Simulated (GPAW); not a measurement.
# Energy-loss spectra of SnS2 (Berndtite-2T) at finite momentum

What would EELS show for SnS2 (Berndtite-2T) at finite q? The cell comes from an older database entry, whose edges can differ from later determinations, mostly by under a per cent.

Program: GPAW 26.7.0. Level of theory: DFT, LDA, plane-wave PAW (GPAW data sets), scalar-relativistic, RPA, finite momentum transfer. Results are calculated unless marked as measured.

The database entry behind the starting cell differs from later determinations by our own check (c about 0.5 % short), so it need not match the best structure at ambient conditions.

### 1. Set-up

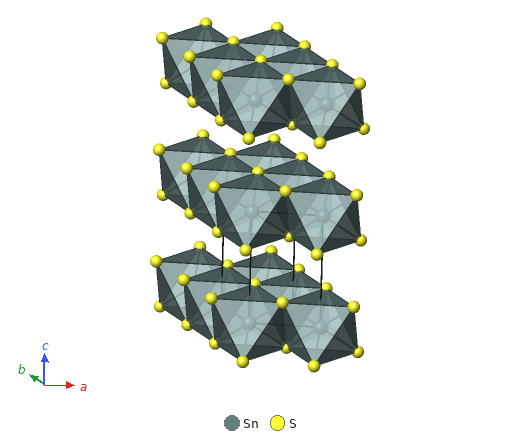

Start, viewed slightly off an axis; tin teal, sulfur yellow. 1×2×2 cells are drawn. Some periodic images of atoms are drawn too.

### 2. Ground state

The self-consistent density comes first; it also tells whether there is a gap, which decides the occupations and the need for a Drude term.

This step: DFT, LDA, plane-wave PAW (GPAW data sets), scalar-relativistic, ground state (GPAW 26.7.0).

Contents of gs.py:

```python
from ase import Atoms
from ase.dft.bandgap import bandgap
from gpaw import GPAW, PW, FermiDirac

atoms = Atoms(['Sn', 'S', 'S'],
              cell=[[3.639000000016, 0.000000000000, 0.000000000000],
                    [-1.819500000008, 3.151466444386, 0.000000000000],
                    [0.000000000000, 0.000000000000, 5.868000000000]],
              scaled_positions=[[0.000000000000, 0.000000000000, 0.000000000000],
                                [0.666666666667, 0.333333333333, 0.750000000000],
                                [0.333333333333, 0.666666666667, 0.250000000000]],
              pbc=[True, True, True])
atoms.calc = GPAW(mode=PW(450), xc='LDA', kpts={'size': (9, 9, 4), 'gamma': True},
                  occupations=FermiDirac(0.05), maxiter=150, txt='gs.txt')
print('energy (eV)', atoms.get_potential_energy())
print('Fermi level (eV)', atoms.calc.get_fermi_level())
print('valence electrons', atoms.calc.get_number_of_electrons())
print('gap (eV)', bandgap(atoms.calc, output=None)[0])
print('direct gap (eV)', bandgap(atoms.calc, direct=True, output=None)[0])
atoms.calc.write('gs.gpw')
```

On the command line:

```bash
$ OMP_NUM_THREADS=1 python gs.py
```

Numbers of over 12 decimals in the logs are rounded to 6 here.

The log of the run:

```text
__  _  _
 | _ |_)|_||  |
 |__||  | ||/\| - 26.7.0

Versions:
  Python: 3.12.14
  ASE:    3.29.0
  Numpy:  2.5.5
  Scipy:  1.18.1
  Libxc:  7.0.0

Input parameters:
  mode=PW(ecut=450.000000),
  kpts=MonkhorstPack(size=(9, 9, 4), gamma=True),
  maxiter=150,
  occupations=Occupations(name='fermi-dirac', width=0.05, fixmagmom=False),
  xc=XC(name='LDA')

Diagonalizing LCAO Hamiltonian
Converting LCAO to pw mode

[...]
|         15 |         9.827 |     0.000 |
|         16 |         9.827 |     0.000 |

Gap: 1.266 eV
Transition (v -> c):
  (s=0, k=0, n=12, [0.00, 0.00, 0.00]) -> (s=0, k=32, n=13, [0.44, 0.00, -0.25])
Direct/indirect transitions are different
Direct gap: 1.730 eV
Transition at: (s=0, k=0, n=12, [0.00, 0.00, 0.00])

--- standard output ---
energy (eV) -15.251086
Fermi level (eV) 5.215806
valence electrons 26.0
gap (eV) 1.265941
direct gap (eV) 1.730486
[key lines of the parts left out:]
Converged in 9 steps
Free energy:     -15.251086
dipole moment: (-6.096496, -10.559440, -19.661575)  # |e|*Ang
```

Elapsed: 20 s, on 1 thread of Arm Neoverse V1, shared host; peak memory 0.16 GiB.

Numbers from this step:

```
energy                 : -15.25 eV
Fermi energy           : 5.216 eV
gap on the k-mesh      : 1.266 eV
direct gap on the mesh : 1.730 eV
electrons              : 26
```

There is a gap, 1.27 eV on this mesh (points off the mesh can give less).

### 3. Bands for the response

At the fixed density, many empty bands are solved on the mesh of the response, since the spectrum sums over them.

This step: DFT, LDA, plane-wave PAW (GPAW data sets), scalar-relativistic, bands at fixed density (GPAW 26.7.0).

Contents of nscf.py:

```python
from ase.dft.bandgap import bandgap
from gpaw import GPAW, FermiDirac

calc = GPAW('gs.gpw').fixed_density(kpts={'size': (12, 12, 12), 'gamma': True}, nbands=52, convergence={'bands': 46},
                                    occupations=FermiDirac(0.001), txt='nscf.txt')
print('gap (eV)', bandgap(calc, output=None)[0])
print('direct gap (eV)', bandgap(calc, direct=True, output=None)[0])
print('top band over the Fermi level (eV)', min(calc.get_eigenvalues(kpt=k)[45] for k in range(len(calc.get_ibz_k_points()))) - calc.get_fermi_level())
calc.write('full.gpw', mode='all')
```

On the command line:

```bash
$ OMP_NUM_THREADS=1 python nscf.py
```

The log of the run:

```text
Diagonalizing LCAO Hamiltonian
Converting LCAO to pw mode
convergence criteria:
- Maximum integral of absolute [eigenst]ate change: 4e-08 eV^2 / valence electron
maximum number of iterations: 150

SCF iterations
|iter     |      energy | eigst |  dens |
|iter:   1||             | +3.56 |       |
|iter:   2||             | +2.26 |       |
|iter:   3||             | +1.31 |       |
[...]
|iter:  11||             | -6.07 |       |
|iter:  12||             | -6.92 |       |
|iter:  13||             | -7.40c|       |
SCF steps: 13
  __  _  _
 | _ |_)|_||  |
 |__||  | ||/\| - 26.7.0

Versions:
  Python: 3.12.14
  ASE:    3.29.0
  Numpy:  2.5.5
  Scipy:  1.18.1
  Libxc:  7.0.0

Input parameters:
  mode=PW(ecut=450.000000),
  convergence={'bands': 46},
  gpts=array([18, 18, 30]),
  kpts=MonkhorstPack(size=(12, 12, 12), gamma=True),
  maxiter=150,
  nbands=52,
  occupations=Occupations(name='fermi-dirac', width=0.001, fixmagmom=False),
  parallel={},
  xc=XC(name='LDA')

--- standard output ---
gap (eV) 1.238831
direct gap (eV) 1.730486
top band over the Fermi level (eV) 28.155197
```

Run time: 5.7 min. Hardware: 1 thread; peak memory 0.45 GiB.

Read-outs, printed or worked out from the files:

```
gap on the k-mesh : 1.239 eV
```

### 4. Loss at finite momentum

At finite momentum transfer the loss function −Im 1/ε shows plasmons and single-particle transitions.

This step: DFT, LDA, plane-wave PAW (GPAW data sets), scalar-relativistic, RPA, finite momentum transfer (GPAW 26.7.0).

Contents of eels.py:

```python
import numpy as np
from gpaw.response.df import DielectricFunction

df = DielectricFunction('full.gpw', frequencies={'type': 'nonlinear', 'domega0': 0.03, 'omega2': 8},
                        ecut=50,
                        eta=0.2,
                        nbands=46,
                        txt='df.txt')
for i, q_c in enumerate([[0.0833333333, 0.0833333333, 0.0000000000], [0.1666666667, 0.1666666667, 0.0000000000], [0.3333333333, 0.3333333333, 0.0000000000], [0.5000000000, 0.5000000000, 0.0000000000]]):
    df.get_eels_spectrum(xc='RPA', q_c=np.array(q_c), filename=f'eels_{i}.csv')
```

On the command line:

```bash
$ OMP_NUM_THREADS=1 python eels.py
```

The log of the run:

```text
Using integrator: PointIntegrator
NonLinearFrequencyDescriptor(from 0.000 to 52.232 eV, 471 points)
Nonperiodic BCs:  [False False False]
Using integrator: PointIntegrator
NonLinearFrequencyDescriptor(from 0.000 to 52.232 eV, 471 points)
Nonperiodic BCs:  [False False False]

Calculating chi0 body with:
    Ground state adapter containing:
    Number of spins: 1
    Number of kpoints: 1728
    Number of irreducible kpoints: 193
    Number of completely occupied states: 13
    Number of partially occupied states: 13

    Linear response parametrization:
    q_c: [0.0833333333, 0.0833333333, 0.0]
    Number of frequency points: 471
    Planewave cutoff: 50.0
    Number of bands: 46
    Number of planewaves: 48
    Broadening (eta): 0.2

Integrating chi0 body.

Symmetries of q_c:
    Direct symmetries (Uq -> q): 2
    Indirect symmetries (TUq -> q): 0
In total 2 allowed symmetries.

876 groups of equivalent kpoints. 49.305556% reduction.

Integral kind: spectral function
```

The job ended after 4.1 min (1 thread; peak memory 0.31 GiB).

Read-outs, printed or worked out from the files:

| Item | Value |
| --- | --- |
| centre of weight of the strongest loss peak in the window | 18.77 eV |

The loss function −Im 1/ε(q,E) has structure finer than the step of the table below, so its rows give means over 2.5 eV, whole bins alone (the curve runs from 0 to 28.0 eV). Peaks (eV: height): q = 0.29 Å⁻¹ 18.16: 2.21, 27.64: 0.855; q = 0.58 Å⁻¹ 21.08: 1.86; q = 1.15 Å⁻¹ 23.89: 1.38.

The momentum lies along (0.50, 0.87, 0.00); shown as far as the bands summed reach, 28 eV. The loss function −Im 1/ε(q,E) by energy loss; means over each step:

```
energy loss (eV)  q = 0.29 Å⁻¹  q = 0.58 Å⁻¹  q = 1.15 Å⁻¹  q = 1.73 Å⁻¹
             2.5        0.0266        0.0378        0.0427        0.0136
             5.0        0.0684        0.0628        0.0693        0.0544
             7.5         0.182         0.163         0.141         0.108
            10.0         0.340         0.365         0.245         0.127
            12.5         0.588         0.507         0.409         0.228
            15.0          1.05         0.782         0.483         0.344
            17.5          1.97          1.34         0.535         0.377
            20.0          1.82          1.80         0.771         0.439
            22.5          1.10          1.39          1.06         0.541
            25.0         0.580         0.772          1.30         0.648
```

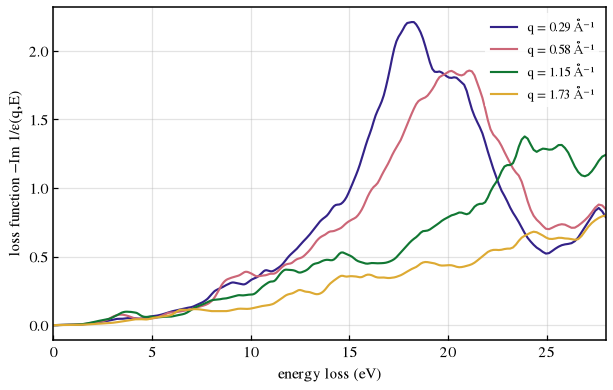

Loss function −Im 1/ε(q,E), plotted against energy loss.

### 5. Outcome

* centre of weight of the strongest loss peak in the window (loss at finite momentum, q = 0.29 per Å): 18.8 eV

**Reading.** At q = 0.29 Å⁻¹ the loss function has distinct maxima near 18.2 eV. Heights and fine structure depend on the k-mesh and the broadening typed. The window ends at 28 eV, and stronger loss can lie above it. Excitons are missing, and the LDA gap sets the onset of loss too low as a rule.

[Machine, clock and banner lines and Python warnings are left out of the logs.]

[Logs are printed without paths, hosts, clocks, repeated set-up lines and the standing remarks that a program may print on its own settings, such as how far it seeks lower states.]

[Hosts, paths, dates, database ids (printed as entryN), source tags and the programs' standing remarks are cut or masked in the printed files.]
